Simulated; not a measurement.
Single-point calculation, with input and output: GeRh

- system: GeRh (Pnma, 8 atoms in the cell)
- method: DFT, PBE, plane waves, PAW, no spin polarisation

The structure derives from an entry of the Crystallography Open Database. Figures and captions count atoms from 1; the log counts them from 0 in places.

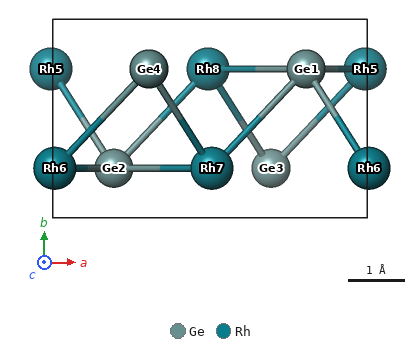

**Figure 1.** The input geometry (ball-and-stick view of the cell of the calculation, along the c axis; atoms are numbered from 1 in the order of the input).

Input
```yaml
crystal:
  lattice:
    - [5.6423045032, 0.0, 0.0]
    - [0.0, 3.5666488465, 0.0]
    - [0.0, 0.0, 6.2236228461]
  atoms:
    - { symbol: Ge, position: [0.8057813035, 0.75, 0.5813948772] }
    - { symbol: Ge, position: [0.1942186965, 0.25, 0.4186051228] }
    - { symbol: Ge, position: [0.6942186965, 0.25, 0.0813948772] }
    - { symbol: Ge, position: [0.3057813035, 0.75, 0.9186051228] }
    - { symbol: Rh, position: [0.993904979, 0.75, 0.2037248124] }
    - { symbol: Rh, position: [0.006095021, 0.25, 0.7962751876] }
    - { symbol: Rh, position: [0.506095021, 0.25, 0.7037248124] }
    - { symbol: Rh, position: [0.493904979, 0.75, 0.2962751876] }
basis:
  ecutwfc: 420
kpoints:
  mp_grid: { grid: [4, 4, 2] }
  band_path:
    path:
      - [[0.0, 0.0, 0.0], [0.5, 0.0, 0.0], [0.5, 0.5, 0.0], [0.0, 0.5, 0.0], [0.0, 0.0, 0.0], [0.0, 0.0, 0.5], [0.5, 0.0, 0.5], [0.5, 0.5, 0.5], [0.0, 0.5, 0.5], [0.0, 0.0, 0.5]]
      - [[0.5, 0.0, 0.0], [0.5, 0.0, 0.5]]
      - [[0.0, 0.5, 0.0], [0.0, 0.5, 0.5]]
      - [[0.5, 0.5, 0.0], [0.5, 0.5, 0.5]]
    npoints: 14
hamiltonian:
  xc: pbe
scf:
  occupations: { method: fermi_dirac, width: 0.15 }
  n_extra_bands: 20
output:
  forces: true
  stress: true
  eigenvalues: true
  populations: true
  dos: { projected: true, de: 0.02, nscf_kmesh: { grid: [6, 6, 3] } }
  bader: true
  write_density: true
  write_potential: true
  elf: true
  volumetric_format: npy
```

Run on 1 thread of Arm Neoverse V1, 24 GiB of memory available, shared host.

Run as:
```bash
dft run input.yaml --threads 1 --pin off --max-ram 2560MiB --backend cpu --events-out ev --progress --plain --runs-dir out
```

What the program printed
```
scf.n_extra_bands = 20 over 62 filled bands (N_el = 124.0): the run solves 82 bands
Engine: dft, aarch64-unknown-linux-gnu
Pseudopotentials: kind: paw
Pseudopotential: Ge, paw, valence charge 14, recommended cutoff 420 eV (normal), Ge.paw
Pseudopotential: Rh, paw, valence charge 17, recommended cutoff 420 eV (normal), Rh.paw
Functional definition: PBE
  parameter kappa = 0.804
  parameter beta = 0.06672455060314922
  exchange = pbe_x(kappa = kappa, mu = beta*pi^2/3)
  correlation = pbe_c(beta = beta)
Crystal: 8 atoms, lattice volume = 125.245 Å³
Basis set: ecut = 420 eV, 2437 PW (Γ), exchange–correlation on 80×48×90 points (8 copies of the dense FFT grid, shifted against one another)
Bands: 82, of which v1, the nominal top of the filled ones, is band 62 counted from 1 (61 counted from 0)
Symmetry: 8 space group operations
Space group: Pnma (ITA 62), of the structure as read, at distance tolerance 5.0e-5 Å
k-points: 18 of 32
Non-local potential: Ge, projectors of the file, l = 0: 2, l = 1: 2, l = 2: 3, l = 3: 1
Non-local potential: Rh, projectors of the file, l = 0: 3, l = 1: 2, l = 2: 2, l = 3: 1
PAW form: soft (Blöchl's): semilocal exchange-correlation on the pseudo side does not see the compensation charge
PAW one-centre angular grid: Ge, 590 points (default); XC on 64 Gauss nodes
PAW one-centre angular grid: Rh, 590 points (default); XC on 64 Gauss nodes
Initial density: superposition of atomic densities (neutral atoms: chi_scale 0, normalization atom), corrected by the library's trained network
Initial wavefunctions: pseudopotential atomic-orbital guess
Functional: x = pbe(κ = 0.804, μ = 0.2195149727645171), c = pbe(β = 0.06672455060314922)
SCF iter   1: F=—  HF=-42795.974267 eV  |F-HF|=—  |Δ(HF+E_count)|=         —  Δρ=4.83e-3  dr2=2.44e-2  ethr=1.77e-3  ⟨swp⟩=5.0  Hψ=4998  notcnv=0  defer=30
preconditioner: auto → Kerker (q_TF=auto, 2.724 Å⁻¹)  [metal: Δε(μ)=0.087 eV  Ē_g=19.011 eV  σ=0.150 eV  W_gap=0.14  n_scr=42 (ndim 8)  ℏωp=31.8 eV  f_vac=0.000  D(μ)=3.50/eV (n_scr^D=22)]
SCF iter   2: F=—  HF=-42795.975454 eV  |F-HF|=—  |Δ(HF+E_count)|=   1.19e-3  Δρ=2.51e-3  dr2=7.34e-3  ethr=1.97e-5  ⟨swp⟩=2.0  Hψ=1998  notcnv=0  defer=30
SCF iter   3: F=—  HF=-42795.974828 eV  |F-HF|=—  |Δ(HF+E_count)|=   6.26e-4  Δρ=5.03e-4  dr2=5.38e-4  ethr=5.92e-6  ⟨swp⟩=2.5  Hψ=1825  notcnv=0  defer=30
SCF iter   4: F=—  HF=-42795.974717 eV  |F-HF|=—  |Δ(HF+E_count)|=   1.10e-4  Δρ=1.87e-4  dr2=5.19e-5  ethr=4.34e-7  ⟨swp⟩=2.0  Hψ=2034  notcnv=0  defer=30
SCF iter   5: F=—  HF=-42795.974685 eV  |F-HF|=—  |Δ(HF+E_count)|=   3.19e-5  Δρ=7.82e-5  dr2=5.96e-6  ethr=4.18e-8  ⟨swp⟩=2.1  Hψ=2134  notcnv=0  defer=30
SCF iter   6: F=—  HF=-42795.974685 eV  |F-HF|=—  |Δ(HF+E_count)|=   3.67e-7  Δρ=3.18e-5  dr2=9.09e-7  ethr=4.81e-9  ⟨swp⟩=2.1  Hψ=2072  notcnv=0  defer=30
SCF iter   7: F=-42795.974685 eV  HF=-42795.974685 eV  |F-HF|=3.81e-9  |Δ(HF+E_count)|=   1.14e-7  Δρ=8.35e-6  dr2=4.71e-8  ethr=8.06e-11  ⟨swp⟩=10.8  Hψ=9867  notcnv=0
SCF 1 converged in 7 iterations: F = -42795.974685 eV  dr2 = 4.71e-8
  greatest PAW one-centre occupation: 1.000 electrons in one spin orbital (limit 2), on the Rh atom at site 7 (counted from 0), in its partial waves of l = 0
NSCF: frozen V_eff on 172 k-points
NSCF: frozen V_eff on 32 k-points
SCF converged after 7 iterations
Free energy (F): -42795.974685 eV
Harris-Foulkes:  -42795.974685 eV  (|F-HF|=3.81e-9)
Internal energy: -42795.712283 eV  (E = F + TS)
E sigma→0 (E₀):  -42795.843484 eV
Entropy (-TS):   -0.262402 eV (-32.800 meV/atom)
Fermi energy:    16.149568 eV
--- Per-component energies (eV) ---
  E_band       = -896.196389
  E_kinetic    = 2750.599140
  E_local      = -15537.604825  (includes V_loc(G=0)·N_el)
  E_nonlocal   = 3098.660393
  E_hartree    = 6257.116517
  E_xc         = -1193.069540
  E_vxc        = -1377.304791  (∫ρ·V_xc dr)
  E_paw        = -22432.938357  (= ΣΔE_a)
  E_vpaw       = -2344.786661  (= ΣTr[D̂ρ^β])
  E_aug_tail   = 0.004747  (compensation charges beyond the density's cutoff)
  E_ewald      = -15738.480357
  E_smearing   = -0.262402  (= −TS)
  E_closure    = 0.000000  (closes the sum)
  Σ components = -42795.974685   (vs F -42795.974685, Δ=0.00e0)
--- Forces (eV/Å), atoms counted from 1 ---
  atom   1  Ge    -0.00010376     0.00000000     0.00003069
  atom   2  Ge     0.00010376    -0.00000000    -0.00003069
  atom   3  Ge     0.00010376    -0.00000000     0.00003069
  atom   4  Ge    -0.00010376     0.00000000    -0.00003069
  atom   5  Rh    -0.00022037     0.00000000    -0.00031710
  atom   6  Rh     0.00022037     0.00000000     0.00031710
  atom   7  Rh     0.00022037    -0.00000000    -0.00031710
  atom   8  Rh    -0.00022037     0.00000000     0.00031710
  max |Σ_I F_I| component: 5.42e-20 eV/Å
--- Stress (GPa, compression-positive) ---
        0.000488       0.000000      -0.000000
        0.000000       0.001854       0.000000
       -0.000000       0.000000       0.000751
  P = ⅓ Tr σ = 0.0010 GPa (0.010 kbar)
--- Band table (eV; the first three rows and the last of 18) ---
  k-point 0: bands = ["-62.0556", "-62.0499", "-62.0394", "-62.0338", "-30.1564", "-30.1460", "-30.0089", "-29.9949", "-29.9613", "-29.9525", "-29.9477", "-29.9384", "-29.9360", "-29.9183", "-29.9141", "-29.8938", "-8.2685", "-8.2679", "-8.2513", "-8.2464", "-8.2366", "-8.2268", "-8.2217", "-8.2102", "-8.2079", "-8.2064", "-8.2050", "-8.2044", "-8.2027", "-8.2000", "-8.1975", "-8.1954", "-8.1944", "-8.1905", "-8.1901", "-8.1803", "4.4726", "7.0125", "7.4100", "8.3987", "10.4081", "10.6982", "12.0026", "12.1087", "12.1802", "12.3381", "12.4150", "12.4776", "13.1216", "13.4698", "13.4966", "13.5828", "14.0588", "14.3835", "14.6174", "14.6715", "14.8696", "14.8706", "14.9080", "14.9854", "15.1269", "15.8859", "16.3503", "16.9160", "18.4588", "18.9250", "20.2725", "20.6692", "20.6773", "21.5685", "22.3899", "22.7596", "23.0766", "23.5573", "24.1762", "24.9077", "25.4799", "25.5590", "25.8454", "26.8837", "28.1158", "28.3138"]
  k-point 1: bands = ["-62.0532", "-62.0532", "-62.0362", "-62.0362", "-30.1513", "-30.1513", "-29.9999", "-29.9999", "-29.9572", "-29.9572", "-29.9436", "-29.9436", "-29.9317", "-29.9317", "-29.9006", "-29.9006", "-8.2676", "-8.2676", "-8.2480", "-8.2480", "-8.2317", "-8.2317", "-8.2131", "-8.2131", "-8.2085", "-8.2085", "-8.2061", "-8.2061", "-8.2031", "-8.2031", "-8.1966", "-8.1966", "-8.1935", "-8.1935", "-8.1840", "-8.1840", "5.3753", "5.3753", "8.0890", "8.0890", "10.9112", "10.9112", "12.1595", "12.1595", "12.3226", "12.3226", "12.4505", "12.4505", "13.2269", "13.2269", "13.5644", "13.5644", "13.7097", "13.7097", "14.1530", "14.1530", "14.8095", "14.8095", "15.0063", "15.0063", "15.8279", "15.8279", "17.5637", "17.5637", "18.5545", "18.5545", "19.6139", "19.6139", "21.4674", "21.4674", "22.7325", "22.7325", "23.6757", "23.6757", "24.9482", "24.9482", "25.5742", "25.5742", "25.8698", "25.8698", "27.5414", "27.5414"]
  k-point 2: bands = ["-62.0544", "-62.0504", "-62.0383", "-62.0343", "-30.1538", "-30.1464", "-30.0015", "-29.9897", "-29.9621", "-29.9620", "-29.9579", "-29.9532", "-29.9281", "-29.9233", "-29.9170", "-29.9035", "-8.2687", "-8.2644", "-8.2402", "-8.2394", "-8.2372", "-8.2358", "-8.2175", "-8.2144", "-8.2108", "-8.2079", "-8.2066", "-8.2041", "-8.1997", "-8.1952", "-8.1944", "-8.1941", "-8.1903", "-8.1898", "-8.1859", "-8.1804", "5.2011", "7.2810", "7.8023", "8.1412", "10.8293", "10.8526", "11.6040", "11.9848", "12.0444", "12.3195", "12.4557", "12.7031", "13.1374", "13.1797", "13.4843", "13.5214", "13.9879", "14.0845", "14.2239", "14.4017", "14.5944", "14.7799", "14.8601", "15.2428", "15.5070", "16.2620", "16.5790", "17.0183", "18.2829", "18.3590", "18.7082", "19.2334", "19.8311", "21.2653", "21.3222", "21.7130", "22.0387", "24.9597", "25.1718", "25.4025", "26.3399", "26.8044", "26.8904", "26.9564", "27.3441", "28.1087"]
  k-point 17: bands = ["-62.0440", "-62.0440", "-62.0440", "-62.0440", "-30.0587", "-30.0587", "-30.0587", "-30.0587", "-29.9771", "-29.9771", "-29.9771", "-29.9771", "-29.9219", "-29.9219", "-29.9219", "-29.9219", "-8.2560", "-8.2560", "-8.2560", "-8.2560", "-8.2205", "-8.2205", "-8.2205", "-8.2205", "-8.2089", "-8.2089", "-8.2089", "-8.2089", "-8.1942", "-8.1942", "-8.1942", "-8.1942", "-8.1826", "-8.1826", "-8.1826", "-8.1826", "7.4658", "7.4658", "7.4658", "7.4658", "10.9097", "10.9097", "10.9097", "10.9097", "12.5778", "12.5778", "12.5778", "12.5778", "13.2815", "13.2815", "13.2815", "13.2815", "14.3207", "14.3207", "14.3207", "14.3207", "14.9177", "14.9177", "14.9177", "14.9177", "15.4494", "15.4494", "15.4494", "15.4494", "19.6965", "19.6965", "19.6965", "19.6965", "20.6321", "20.6321", "20.6321", "20.6321", "22.8929", "22.8929", "22.8929", "22.8929", "25.1258", "25.1258", "25.1258", "25.1258", "29.3356", "29.3356"]
--- Löwdin populations: 8 sites ---
  site symbol       q [e]
     0     Ge     14.0450
     1     Ge     14.0450
     2     Ge     14.0450
     3     Ge     14.0450
     4     Rh     16.8514
     5     Rh     16.8514
     6     Rh     16.8514
     7     Rh     16.8514
  spilling = 0.003342 (of n_electrons = 124.000000)
--- Bader charges: 8 sites ---
  site symbol  charge [e]  shift [e]
     0     Ge      0.4296     0.0017
     1     Ge      0.4296     0.0017
     2     Ge      0.4296     0.0017
     3     Ge      0.4296     0.0017
     4     Rh     -0.4296     0.0017
     5     Rh     -0.4296     0.0017
     6     Rh     -0.4296     0.0017
     7     Rh     -0.4296     0.0017
  estimated error of the sums over rays = 4.2e-4 e
```

File bader_charges.tsv
```
# site	symbol	x_ang	y_ang	z_ang	partial_charge_e	electrons	volume_ang3	relative_density_drop	shared_charge_e	partial_wave_shift_e
# quadrature_error_electrons = 4.2e-4
0	Ge	4.5465	2.6750	3.6184	0.42962	31.57038	14.23	-	0.42962	0.00171
1	Ge	1.0958	0.8917	2.6052	0.42962	31.57038	14.23	-	0.42962	0.00171
2	Ge	3.9170	0.8917	0.5066	0.42961	31.57039	14.23	-	0.42961	0.00171
3	Ge	1.7253	2.6750	5.7171	0.42958	31.57042	14.23	-	0.42958	0.00171
4	Rh	5.6079	2.6750	1.2679	-0.42962	45.42962	17.09	-	-0.42962	0.00171
5	Rh	0.0344	0.8917	4.9557	-0.42960	45.42960	17.09	-	-0.42960	0.00171
6	Rh	2.8555	0.8917	4.3797	-0.42961	45.42961	17.09	-	-0.42961	0.00171
7	Rh	2.7868	2.6750	1.8439	-0.42961	45.42961	17.09	-	-0.42961	0.00171
```

Summary

| quantity | value |
| --- | --- |
| outcome | converged |
| space group (tolerance 0.01 Å) | Pnma (62) |
| electrons treated | 124 |
| free energy | −42795.9747 eV |
| Fermi energy | 16.150 eV |
| gap on the k-point mesh | none (metallic) |
| pressure | 0.00 GPa |
| largest force (length of the vector) | under 0.001 eV/Å |
| wall time | 2.6 min |
| peak memory | 0.97 GiB |

Remarks

These settings are looser than, or depart from, a standard set-up, so the numbers are not reference values for this system. Results for this metal are sensitive to the k-point mesh.
